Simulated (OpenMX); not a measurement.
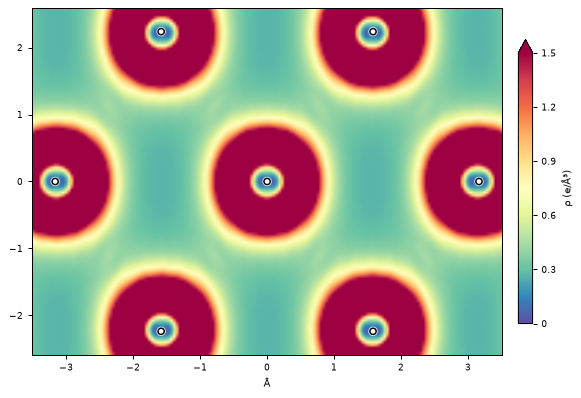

The picture shows: W. Valence electron density on the (011) plane of the conventional cell. Circles mark the nuclei in the plane (W).

Space group Im-3m.

Method: OpenMX 3.8.5, Kohn-Sham DFT of a periodic cell, PBE with D2, OpenMX 2013 PBE set.

Input file:

```
System.CurrrentDirectory             ./
System.Name                          W
DATA.PATH                            ./DFT_DATA13
level.of.stdout                      1
level.of.fileout                     1
Species.Number                       1
<Definition.of.Atomic.Species
  W   W7.0-s3p2d2            W_PBE13
Definition.of.Atomic.Species>

Atoms.Number                         1
Atoms.SpeciesAndCoordinates.Unit     FRAC
<Atoms.SpeciesAndCoordinates
    1  W     0.0000000000    0.0000000000    0.0000000000   6.000  6.000
Atoms.SpeciesAndCoordinates>

Atoms.UnitVectors.Unit               Ang
<Atoms.UnitVectors
    -1.5823450000    1.5823450000    1.5823450000
     1.5823450000   -1.5823450000    1.5823450000
     1.5823450000    1.5823450000   -1.5823450000
Atoms.UnitVectors>

scf.XcType                           GGA-PBE
scf.SpinPolarization                 off
scf.ElectronicTemperature            580.226
scf.energycutoff                     400.0
scf.maxIter                          100
scf.EigenvalueSolver                 band
scf.Kgrid                            13 13 13
scf.Mixing.Type                      rmm-diisk
scf.Init.Mixing.Weight               0.05
scf.Min.Mixing.Weight                0.001
scf.Max.Mixing.Weight                0.3
scf.Mixing.History                   25
scf.Mixing.StartPulay                8
scf.criterion                        1.0e-8
scf.dftD                             on
version.dftD                         2
DFTD.IntDirection                    1 1 1
MD.Type                              nomd
Voronoi.charge                       on
Energy.Decomposition                 on
```

Command:

```sh
openmx W.dat -nt 1 > W.std
```

Below, planes, directions and counts refer to the conventional cell (a = 3.16 Å, b = 3.16 Å, c = 3.16 Å, α = 90.00°, β = 90.00°, γ = 90.00°).

Interpret the plot.

- Atoms in the plane: W.
- W–W (2.74 Å): the density is about 0.44 e/Å³ at the midpoint.
- Between the atoms the lowest density in this plane is 0.26 e/Å³.

The OpenMX run behind this took 1.8 min (wall time) on one thread of AMD EPYC 7R13 (Zen 3). The host was shared with other jobs.
